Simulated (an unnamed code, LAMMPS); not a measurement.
**Glassy 63SiO2-23Al2O3-7K2O-7BaO (mol %) (146 atoms): cost and accuracy of settings**

Aim: see how far forces, energy, pressure and gap of glassy 63SiO2-23Al2O3-7K2O-7BaO (mol %) (146 atoms) move when the settings change, and what each change costs. A setting counts as converged where the r.m.s. difference of forces stays under 1 % of the r.m.s. force.

Method: Kohn-Sham DFT, PBE, PAW (set soft_2), plane waves, in the unnamed code.

### Step 1. The starting structure

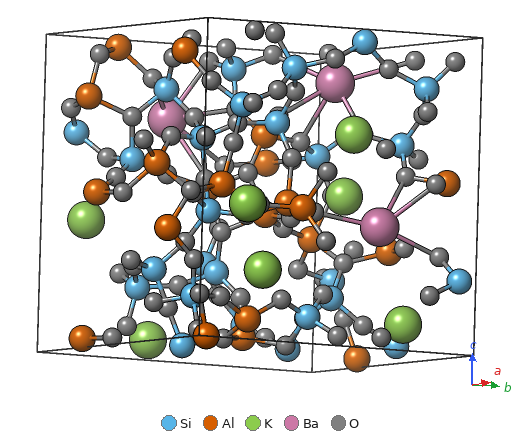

Start, viewed slightly off an axis; silicon blue, aluminium orange, potassium green, barium pink, oxygen grey. Bonds to atoms that aren't drawn are left out. Some periodic images of atoms are drawn too.

The cell holds 146 atoms: 27 Si, 20 Al, 6 K, 3 Ba and 90 O. Its edges and angles: a = 12.519 Å, b = 12.519 Å, c = 12.519 Å, α = 90.0°, β = 90.0°, γ = 90.0°. 146 atoms (27 Si, 20 Al, 6 K, 3 Ba, 90 O) placed at random at 2.72 g/cm³, melted at 4000 K for 10 ps at fixed volume with the Morse and Coulomb pair potential with partial charges (Pedone, Malavasi, Menziani, Cormack and Segre, J. Phys. Chem. B 110, 11780 (2006)). Quenched from 4000 K to 300 K at 250 K/ps and fixed volume, held 10 ps at zero pressure, then minimised at fixed cell.

Before any run, some limits are plain. The quench rate of 250 K/ps far exceeds what a furnace or splat quench reaches, so expect more defects and frozen-in strain than in a real sample. The network of bonds at the start is that of the classical potential that made the cell, and needn't be the one that DFT or experiment would give. Only the Γ point is sampled, in a cell whose shortest periodic width is 13 Å. The levels lack spin–orbit coupling, which is large for the heavy elements here.

### Step 2. How the cell was made

A classical potential makes the cell.

This step: classical MD, Morse and Coulomb pair potential with partial charges (Pedone, Malavasi, Menziani, Cormack and Segre, J. Phys. Chem. B 110, 11780 (2006)) (LAMMPS 22 Jul 2025 - Update 4).

File in.lmp:

```
# melt-quench of Si27Al20K6Ba3O90
units metal
atom_style charge
boundary p p p
region box block 0 12.7319 0 12.7319 0 12.7319
create_box 5 box
mass 1 28.0850   # Si
mass 2 26.9815   # Al
mass 3 39.0983   # K
mass 4 137.3270   # Ba
mass 5 15.9990   # O
create_atoms 1 random 27 55086 NULL overlap 1.5 maxtry 2000
create_atoms 2 random 20 55093 NULL overlap 1.5 maxtry 2000
create_atoms 3 random 6 55100 NULL overlap 1.5 maxtry 2000
create_atoms 4 random 3 55107 NULL overlap 1.5 maxtry 2000
create_atoms 5 random 90 55114 NULL overlap 1.5 maxtry 2000
pair_style hybrid/overlay pedone 5.5 coul/long 8.0
pair_coeff * * coul/long
pair_coeff 1 5 pedone 0.340554 2.006700 2.100000 1   # Si-O
pair_coeff 2 5 pedone 0.361581 1.900442 2.164818 0.9   # Al-O
pair_coeff 3 5 pedone 0.011612 2.062605 3.305308 5   # K-O
pair_coeff 4 5 pedone 0.065011 1.547596 3.393410 5   # Ba-O
pair_coeff 5 5 pedone 0.042395 1.379316 3.618701 22   # O-O
set type 1 charge 2.4
set type 2 charge 1.8
set type 3 charge 0.6
set type 4 charge 1.2
set type 5 charge -1.2
kspace_style pppm 1.0e-4
neigh_modify delay 0 every 1 check yes
thermo_style custom step time temp pe press density
thermo_modify norm yes
timestep 0.002
thermo 100
# [... 18 lines left out ...]
thermo 1666
fix md all npt temp 300 300 0.2 iso 0 0 2
run 5000 post no
unfix md
thermo 100
min_style cg
minimize 0 1e-3 2000 20000
write_dump all custom glass.dump id type xs ys zs modify sort id
```

Command:

```sh
> lmp -in in.lmp -log none -nocite
```

Numbers of over 12 decimals in the logs are rounded to 6 here.

The program printed:

```text
LAMMPS (22 Jul 2025 - Update 4)
Created orthogonal box = (0 0 0) to (12.7319 12.7319 12.7319)
Created 27 atoms
Created 20 atoms
Created 6 atoms
Created 3 atoms
Created 90 atoms
PPPM initialization ...
  G vector (1/distance) = 0.38857125
  grid = 15 15 15
  estimated relative force accuracy = 4.1242153e-05
   Step          Time           Temp          PotEng         Press         Density
         0   0              0             -0.87914063     635556.32      2.7230263
        78   0.156          0             -14.71043      -11783.21       2.7230263
Minimization stats:
[... 38 lines left out ...]
     18326   36.652         289.51812     -14.938531     -1444.8866      2.8501486
     18400   36.8           301.62401     -14.939907      5159.3905      2.8643183
   Step          Time           Temp          PotEng         Press         Density
     18400   36.8           301.62401     -14.939909      5157.84        2.8643183
     18417   36.834         301.62401     -14.978824      2110.9901      2.8643183
Minimization stats:
  Stopping criterion = linesearch alpha is zero
  Energy initial, next-to-last, final =
     -14.9399085505896  -14.9788237373258  -14.9788237373258
  Force two-norm initial, final = 17.064245 0.62003053
  Iterations, force evaluations = 17 65
```

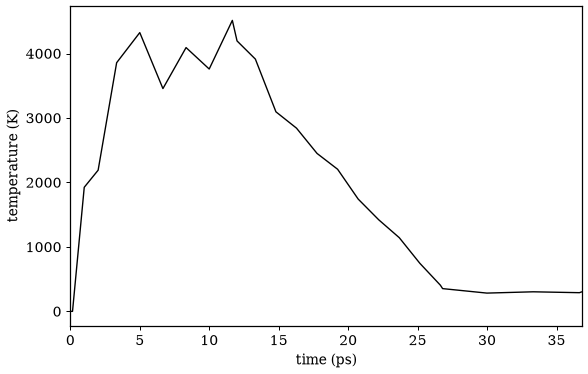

Temperature, plotted against time.

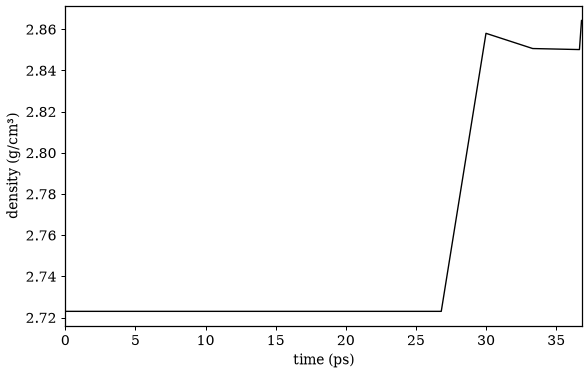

Density against time.

### Step 3. Plane-wave single point

This run is the reference for what follows, at a cutoff of 420 eV.

File input.yaml:

```yaml
crystal:
  lattice:
    - [12.51901, 0.0, 0.0]
    - [0.0, 12.51901, 0.0]
    - [0.0, 0.0, 12.51901]
  atoms:
    - { symbol: Si, position: [0.46223, 0.25459, 0.01323] }
    - { symbol: Si, position: [0.53225, 0.29551, 0.43608] }
    - { symbol: Si, position: [0.25958, 0.75732, 0.04447] }
    - { symbol: Si, position: [0.04306, 0.5733, 0.54589] }
    - { symbol: Si, position: [0.7632, 0.45858, 0.88425] }
    - { symbol: Si, position: [0.0203, 0.73426, 0.12876] }
    - { symbol: Si, position: [0.53033, 0.9932, 0.05414] }
    - { symbol: Si, position: [0.00367, 0.1179, 0.69836] }
    - { symbol: Si, position: [0.69801, 0.15116, 0.15116] }
    - { symbol: Si, position: [0.96206, 0.96209, 0.23298] }
    - { symbol: Si, position: [0.28073, 0.47682, 0.2663] }
    - { symbol: Si, position: [0.29411, 0.26955, 0.8283] }
    - { symbol: Si, position: [0.2156, 0.19884, 0.60816] }
    - { symbol: Si, position: [0.40334, 0.17862, 0.25113] }
    - { symbol: Si, position: [0.46425, 0.78965, 0.19524] }
    - { symbol: Si, position: [0.68249, 0.90287, 0.6716] }
    - { symbol: Si, position: [0.19249, 0.95143, 0.27331] }
    - { symbol: Si, position: [0.049, 0.56835, 0.31046] }
    - { symbol: Si, position: [0.61366, 0.61878, 0.11797] }
    - { symbol: Si, position: [0.23669, 0.54582, 0.91285] }
    - { symbol: Si, position: [0.18402, 0.24878, 0.20937] }
    - { symbol: Si, position: [0.58564, 0.50485, 0.72333] }
    - { symbol: Si, position: [0.27646, 0.83583, 0.6543] }
    - { symbol: Si, position: [0.82732, 0.67349, 0.97475] }
    - { symbol: Si, position: [0.86055, 0.88336, 0.83842] }
    - { symbol: Si, position: [0.46594, 0.30389, 0.66963] }
    - { symbol: Si, position: [0.80659, 0.24804, 0.75265] }
    - { symbol: Al, position: [0.1301, 0.187, 0.96393] }
    - { symbol: Al, position: [0.30226, 0.806, 0.38956] }
    - { symbol: Al, position: [0.3547, 0.59472, 0.70189] }
    - { symbol: Al, position: [0.66893, 0.1133, 0.92178] }
    - { symbol: Al, position: [0.75154, 0.02081, 0.35396] }
    [... 108 atom lines left out ...]
    - { symbol: O, position: [0.23456, 0.31563, 0.56705] }
    - { symbol: O, position: [0.76189, 0.24481, 0.63511] }
    - { symbol: O, position: [0.79632, 0.07481, 0.4727] }
    - { symbol: O, position: [0.72489, 0.40631, 0.9908] }
    - { symbol: O, position: [0.92577, 0.04762, 0.6329] }
    - { symbol: O, position: [0.00527, 0.64645, 0.2211] }
kpoints:
  mp_grid: { grid: [1, 1, 1] }
hamiltonian:
  xc: pbe
scf:
  occupations: { method: fixed }
output:
  forces: true
  stress: true
  populations: true
  dos:
    method: { smearing: { sigma: 0.1 } }
    de: 0.1
    projected: { site_lists: { Al: [Al], Ba: [Ba], K: [K], O: [O], Si: [Si] } }
  eigenvalues: true
  write_density: true
  write_potential: true
  volumetric_format: npy
```

Command:

```sh
> dft run input.yaml --threads 4 --pin off --max-ram 8192MiB --backend cpu --events-out ev --progress --plain --runs-dir out
```

The program printed:

```text
Engine: dft, aarch64-unknown-linux-gnu
Pseudopotentials: kind: paw
Pseudopotential: Si, paw, valence charge 4, recommended cutoff 420 eV (normal), Si.paw
Pseudopotential: Al, paw, valence charge 3, recommended cutoff 420 eV (normal), Al.paw
Pseudopotential: K, paw, valence charge 9, recommended cutoff 420 eV (normal), K.paw
Pseudopotential: Ba, paw, valence charge 10, recommended cutoff 420 eV (normal), Ba.paw
Pseudopotential: O, paw, valence charge 6, recommended cutoff 420 eV (normal), O.paw
[... 5 lines on functional and potentials left out ...]
Crystal: 146 atoms, lattice volume = 1962.049 Å³
Basis set: ecut = 420 eV, 38401 PW (Γ), exchange–correlation on 180×180×180 points (8 copies of the dense FFT grid, shifted against one another)
Bands: 542, of which v1, the nominal top of the filled ones, is band 396 counted from 1 (395 counted from 0)
Symmetry: 1 space group operations
Space group: P1 (ITA 1), of the structure as read, at distance tolerance 1.3e-4 Å
k-points: 1
[... 11 lines on functional and potentials left out ...]
Initial density: superposition of atomic densities (neutral atoms: chi_scale 0, normalization atom), corrected by the library's trained network
Initial wavefunctions: pseudopotential atomic-orbital guess
Functional: x = pbe(κ = 0.804, μ = 0.219515), c = pbe(β = 0.066725)
SCF iter   1: F=—  HF=-106231.770112 eV  |F-HF|=—  |Δ(HF+E_count)|=         —  Δρ=2.05e-3  dr2=1.26e-1  ethr=1.77e-3  ⟨swp⟩=5.0  Hψ=2104  notcnv=0  defer=143
preconditioner: auto → Resta (q_TF=auto, 2.345 Å⁻¹)  ε∞=3.2  [insulator: Δε(μ)=3.354 eV  Ē_g=15.736 eV  n_scr=436 (ndim 8)  ℏωp=23.3 eV  f_vac=0.111  ε∞_Penn≈3.2]
SCF iter   2: F=—  HF=-106231.770583 eV  |F-HF|=—  |Δ(HF+E_count)|=   4.72e-4  Δρ=1.07e-3  dr2=3.24e-2  ethr=1.59e-5  ⟨swp⟩=3.0  Hψ=925  notcnv=0  defer=144
SCF iter   3: F=—  HF=-106231.771791 eV  |F-HF|=—  |Δ(HF+E_count)|=   1.21e-3  Δρ=5.09e-4  dr2=8.11e-3  ethr=4.10e-6  ⟨swp⟩=3.0  Hψ=705  notcnv=0  defer=144
SCF iter   4: F=—  HF=-106231.770709 eV  |F-HF|=—  |Δ(HF+E_count)|=   1.08e-3  Δρ=1.59e-4  dr2=6.17e-4  ethr=1.02e-6  ⟨swp⟩=2.0  Hψ=706  notcnv=0  defer=144
SCF iter   5: F=—  HF=-106231.770765 eV  |F-HF|=—  |Δ(HF+E_count)|=   5.55e-5  Δρ=9.82e-5  dr2=1.65e-4  ethr=7.79e-8  ⟨swp⟩=2.0  Hψ=710  notcnv=0  defer=144
SCF iter   6: F=—  HF=-106231.770759 eV  |F-HF|=—  |Δ(HF+E_count)|=   5.66e-6  Δρ=3.18e-5  dr2=1.86e-5  ethr=2.08e-8  ⟨swp⟩=2.0  Hψ=714  notcnv=0  defer=143
SCF iter   7: F=—  HF=-106231.775328 eV  |F-HF|=—  |Δ(HF+E_count)|=   4.57e-3  Δρ=1.06e-5  dr2=2.20e-6  ethr=2.34e-9  ⟨swp⟩=2.0  Hψ=938  notcnv=0  defer=143
SCF iter   8: F=—  HF=-106231.775330 eV  |F-HF|=—  |Δ(HF+E_count)|=   1.75e-6  Δρ=7.34e-6  dr2=8.71e-7  ethr=2.78e-10  ⟨swp⟩=2.0  Hψ=786  notcnv=0  defer=143
SCF iter   9: F=-106231.775330 eV  HF=-106231.775330 eV  |F-HF|=2.72e-8  |Δ(HF+E_count)|=   1.20e-8  Δρ=1.48e-6  dr2=4.44e-8  ethr=1.26e-11  ⟨swp⟩=22.0  Hψ=6056  notcnv=0
SCF 1 converged in 9 iterations: F = -106231.775330 eV  dr2 = 4.44e-8
  greatest PAW one-centre occupation: 0.988 electrons in one spin orbital (limit 2), on the K atom at site 51 (counted from 0), in its partial waves of l = 0
SCF converged after 9 iterations
Free energy (F): -106231.775330 eV
Harris-Foulkes:  -106231.775330 eV  (|F-HF|=2.72e-8)
Internal energy: -106231.775330 eV  (E = F + TS)
E sigma→0 (E₀):  -106231.775330 eV
Fermi energy:    4.814666 eV
--- Per-component energies (eV) ---
  E_band       = -3074.787235
  E_kinetic    = 19900.642324
  E_local      = -50005.759896  (includes V_loc(G=0)·N_el)
  E_nonlocal   = 5444.806819
  E_hartree    = 18595.224785
  E_xc         = -10351.523208
  E_vxc        = -11856.205970  (∫ρ·V_xc dr)
  E_paw        = -57888.802519  (= ΣΔE_a)
  E_vpaw       = -3748.943937  (= ΣTr[D̂ρ^β])
  E_aug_tail   = 0.230578  (compensation charges beyond the density's cutoff)
  E_ewald      = -31926.594213
  E_smearing   = -0.000000  (= −TS)
  E_closure    = -0.000000  (closes the sum)
  Σ components = -106231.775330   (vs F -106231.775330, Δ=0.00e0)
--- Forces (eV/Å), atoms counted from 1 ---
  atom   1  Si     1.11847317    -0.30087258     0.44091167
  atom   2  Si    -0.44754902    -0.96281271     1.65723070
  atom   3  Si     0.63862179     0.19302393     0.04173603
  atom   4  Si    -0.12479307    -1.31670440    -1.41189936
  atom   5  Si    -1.34023253    -0.16469082     0.29714844
  atom   6  Si     0.45888131     0.75471103     0.17929101
  atom   7  Si     0.31748580     0.39569803    -0.24935584
  atom   8  Si     1.29328993    -0.19209863    -0.45166964
  atom   9  Si    -0.74666202    -1.29060213    -1.29654285
  atom  10  Si     0.69971260    -0.47554301    -0.87634928
  atom  11  Si    -0.54954411    -0.91828102    -0.43051971
  atom  12  Si     0.29000094    -0.78154179    -1.52357776
  atom  13  Si    -0.02482456     0.10025209     2.03156752
  atom  14  Si     0.00180320     0.40893148    -0.02676091
[...]
atom 145  O     -0.73973674     0.01360385    -0.52607296
  atom 146  O     -1.06654253     0.41851363    -0.40483845
  max |Σ_I F_I| component: 1.11e-4 eV/Å
--- Stress (GPa, compression-positive) ---
        8.339545      -0.520163       1.256824
       -0.520170       8.844339      -0.710853
        1.256816      -0.710858       7.014924
  P = ⅓ Tr σ = 8.0663 GPa (80.663 kbar)
--- Band table (eV) ---
  k-point 0: bands = ["-24.9153", "-24.7778", "-24.3786", "-24.3251", [... 526 levels ...], "13.7500", "13.7681", "13.7953", "13.8075", "13.8365", "13.8595", "13.8901", "13.9345", "13.9499", "13.9531", "13.9746", "13.9971"]
--- Löwdin populations: 146 sites ---
  site symbol       q [e]
     0     Si      2.2197
     1     Si      2.2384
     2     Si      2.2407
[...]
145      O      6.8188
  spilling = 0.011322 (of n_electrons = 792.000000)
```

It took 2.1 min on 4 threads of Arm Neoverse N1, shared host; peak memory 3.1 GiB; 7.2 min of CPU time.

In the SCF lines HF is the Harris–Foulkes energy and dr2 the Hartree energy of the density residual, in eV; the loop may stop once dr2 is under the threshold and the program's other checks hold. Hψ counts applications of the Hamiltonian.

Read from the output:

```yaml
free_energy: -106231.7753 eV
free_energy_per_atom: -727.6149 eV/atom
scf_cycles: 9
pressure: 8.066 GPa
r_m_s_force_component: 0.7579 eV/Å
longest_force: 2.944 eV/Å
fermi_energy: 4.815 eV
spacing_of_highest_filled_and_lowest_empty_level: 3.091 eV
spilling_of_the_projection: 0.01132
```

The r.m.s. force component of 0.76 eV/Å and the pressure of 8.1 GPa set the scale for the differences below.

### Step 4. Dispersion D3(BJ)+ATM

Semilocal functionals miss long-range dispersion, so a term for it is added. Such a term doesn't depend on the density, so the levels stay.

This step: Kohn-Sham DFT, PBE+D3(BJ) with three-body term, PAW (set soft_2), plane waves (unnamed code).

input.yaml, the sections that differ from step 3:

```yaml
hamiltonian:
  xc: pbe
  dispersion: d3bjatm
output:
  forces: true
  stress: true
  populations: true
  dos:
    method: { smearing: { sigma: 0.08 } }
    de: 0.1
    projected: { site_lists: { Al: [Al], Ba: [Ba], K: [K], O: [O], Si: [Si] } }
  eigenvalues: true
# crystal, kpoints, scf: as in step 3
```

The program printed:

```text
[...]
Crystal: 146 atoms, lattice volume = 1962.049 Å³
Basis set: ecut = 420 eV, 38401 PW (Γ), exchange–correlation on 180×180×180 points (8 copies of the dense FFT grid, shifted against one another)
Bands: 542, of which v1, the nominal top of the filled ones, is band 396 counted from 1 (395 counted from 0)
Symmetry: 1 space group operations
[...]
k-points: 1
[...]
SCF iter   1: F=—  HF=-106253.755441 eV  |F-HF|=—  |Δ(HF+E_count)|=         —  Δρ=2.05e-3  dr2=1.26e-1  ethr=1.77e-3  ⟨swp⟩=5.0  Hψ=2104  notcnv=0  defer=143
[...]
SCF iter   8: F=—  HF=-106253.760659 eV  |F-HF|=—  |Δ(HF+E_count)|=   1.75e-6  Δρ=7.34e-6  dr2=8.71e-7  ethr=2.78e-10  ⟨swp⟩=2.0  Hψ=786  notcnv=0  defer=143
SCF iter   9: F=-106253.760659 eV  HF=-106253.760659 eV  |F-HF|=2.72e-8  |Δ(HF+E_count)|=   1.17e-8  Δρ=1.47e-6  dr2=4.44e-8  ethr=1.26e-11  ⟨swp⟩=19.0  Hψ=4483  notcnv=0
SCF 1 converged in 9 iterations: F = -106253.760659 eV  dr2 = 4.44e-8
[...]
SCF converged after 9 iterations
Free energy (F): -106253.760659 eV
[...]
Internal energy: -106253.760659 eV  (E = F + TS)
E sigma→0 (E₀):  -106253.760659 eV
Fermi energy:    4.814666 eV
[...]
Σ components = -106253.760659   (vs F -106253.760659, Δ=0.00e0)
--- Forces (eV/Å), atoms counted from 1 ---
  atom   1  Si     1.10507627    -0.30529429     0.44281308
  atom   2  Si    -0.45533835    -0.96953057     1.64931165
  atom   3  Si     0.64537661     0.19008836     0.07095977
  atom   4  Si    -0.09554816    -1.31350150    -1.42389969
[...]
atom 146  O     -1.06188832     0.42066098    -0.40447706
  max |Σ_I F_I| component: 1.11e-4 eV/Å
--- Stress (GPa, compression-positive) ---
        6.562743      -0.524441       1.264497
       -0.524448       7.068951      -0.709134
        1.264490      -0.709139       5.241479
  P = ⅓ Tr σ = 6.2911 GPa (62.911 kbar)
--- Band table (eV) ---
[...]
--- Löwdin populations: 146 sites ---
  site symbol       q [e]
     0     Si      2.2197
     1     Si      2.2384
     2     Si      2.2407
[...]
145      O      6.8188
  spilling = 0.011322 (of n_electrons = 792.000000)
```

Run time: 2.1 min. Hardware: 4 threads; peak memory 3.1 GiB; 6.9 min of CPU time.

Forces differ from the reference by 8.6 meV/Å r.m.s., 1.1 % of their size; the pressure by -1.8 GPa.

### Step 5. Functional r2SCAN (500 eV)

The meta-GGA r2SCAN uses the kinetic energy density as well as the density and its gradient. Besides, the cutoff goes from 420 to 500 eV.

This step: Kohn-Sham DFT, r2SCAN, PAW (set soft_2), plane waves (unnamed code).

input.yaml, as its differences from that of step 4:

```diff
@@ -10,4 +10,3 @@
 hamiltonian:
-  xc: pbe
-  dispersion: d3bjatm
+  xc: r2scan
 scf:
@@ -19,3 +18,3 @@
   dos:
-    method: { smearing: { sigma: 0.08 } }
+    method: { smearing: { sigma: 0.15 } }
     de: 0.1
```

The program printed:

```text
[...]
Crystal: 146 atoms, lattice volume = 1962.049 Å³
Basis set: ecut = 500 eV, 49557 PW (Γ), exchange–correlation on 384×384×384 points (64 copies of the dense FFT grid, shifted against one another)
Bands: 542, of which v1, the nominal top of the filled ones, is band 396 counted from 1 (395 counted from 0)
Symmetry: 1 space group operations
[...]
k-points: 1
[...]
SCF iter   1: F=—  HF=-106577.025029 eV  |F-HF|=—  |Δ(HF+E_count)|=         —  Δρ=7.32e-3  dr2=1.16e0  dr2_τ=1.13e1  ethr=1.77e-3  ⟨swp⟩=5.0  Hψ=2104  notcnv=0  defer=143
[...]
SCF iter   8: F=—  HF=-106581.244679 eV  |F-HF|=—  |Δ(HF+E_count)|=   1.99e-6  Δρ=5.90e-6  dr2=8.17e-7  dr2_τ=6.45e-8  ethr=7.01e-10  ⟨swp⟩=2.0  Hψ=791  notcnv=0  defer=142
SCF iter   9: F=-106581.244679 eV  HF=-106581.244679 eV  |F-HF|=3.84e-8  |Δ(HF+E_count)|=   2.60e-7  Δρ=1.88e-6  dr2=7.51e-8  dr2_τ=7.49e-9  ethr=1.26e-11  ⟨swp⟩=20.0  Hψ=4541  notcnv=0
SCF 1 converged in 9 iterations: F = -106581.244679 eV  dr2 = 7.51e-8
[...]
SCF converged after 9 iterations
Free energy (F): -106581.244679 eV
[...]
Internal energy: -106581.244679 eV  (E = F + TS)
E sigma→0 (E₀):  -106581.244679 eV
Fermi energy:    4.436722 eV
[...]
Σ components = -106581.244679   (vs F -106581.244679, Δ=0.00e0)
--- Forces (eV/Å), atoms counted from 1 ---
  atom   1  Si     1.18095245    -0.26191825     0.43576572
  atom   2  Si    -0.38014626    -0.91842173     1.74270800
  atom   3  Si     0.64711011     0.21034792    -0.04441933
  atom   4  Si    -0.14043415    -1.32504322    -1.50862680
[...]
atom 146  O     -0.87433327     0.45745340    -0.38636065
  max |Σ_I F_I| component: 1.08e-4 eV/Å
--- Stress (GPa, compression-positive) ---
        3.719932      -0.542291       1.327595
       -0.542260       4.392128      -0.773903
        1.327586      -0.773896       2.605125
  P = ⅓ Tr σ = 3.5724 GPa (35.724 kbar)
--- Band table (eV) ---
[...]
--- Löwdin populations: 146 sites ---
  site symbol       q [e]
     0     Si      2.1515
     1     Si      2.1732
     2     Si      2.1726
[...]
145      O      6.8518
  spilling = 0.011321 (of n_electrons = 792.000000)
```

The job ended after 3.8 min (4 threads; peak memory 5.9 GiB).

Forces differ from the reference by 122 meV/Å r.m.s., 16 % of their size; the pressure by -4.5 GPa and the gap by +0.53 eV. It took 3.8 min and 9 cycles; the reference's time can't be set against it, since the two runs asked for unlike analyses.

(Part 1 of 3 ends here.)

[Logs are printed without paths, hosts, clocks, repeated set-up lines and the standing remarks that a program may print on its own settings, such as how far it seeks lower states.]

[Hosts, paths, dates, database ids (printed as entryN), source tags and the programs' standing remarks are cut or masked in the printed files.]
